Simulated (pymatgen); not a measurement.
# Diffraction lines of BaPd₂As₂

BaPd₂As₂ is tetragonal, space group I4/mmm (No. 139). This is a computed pattern, not a measured one: kinematic neutron intensities for neutrons of 1 Å from 0° to 55°, with a B factor of 0.7 Å², nuclear scattering alone. Lines under 0.5 % of the strongest are left out.

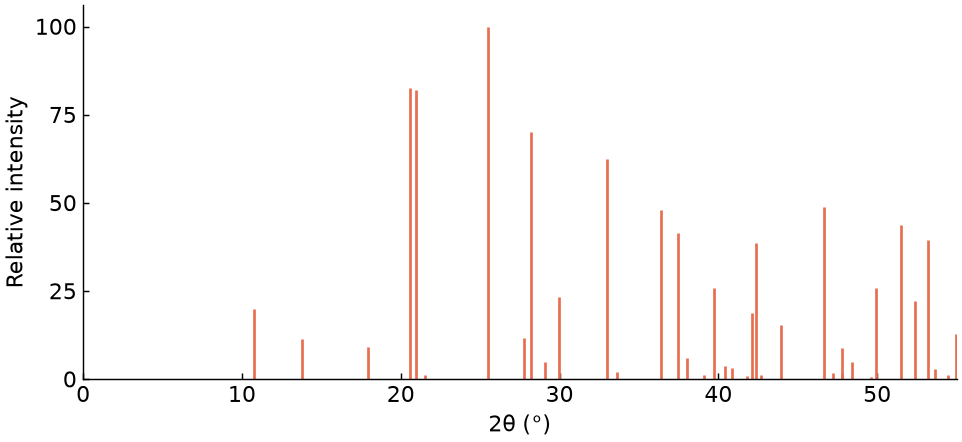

**What d belongs to the highest line, at 2θ = 25.50°?** d = λ / (2 sin θ) = 1.0000 / (2 × sin 12.750°) = 2.266 Å; the planes are (200).

**Where would the line at 20.96° stand with neutrons of 2.4 Å?** The spacing stays at 2.748 Å, so sin θ = 2.4 / (2 × 2.748) = 0.4367 and 2θ = 51.8°.

**(200) stands at 25.50° and (002) at 10.73°. What are a and c of this tetragonal cell?** (200) gives a = d√(h² + k²) = 2.265 × 2.000 = 4.53 Å; (002) gives c = 2d = 2 × 5.348 = 10.70 Å.

Run time: 2.5 s on 1 thread of Arm Neoverse N1, shared host (pymatgen, neutron powder pattern, BaAs2Pd2).
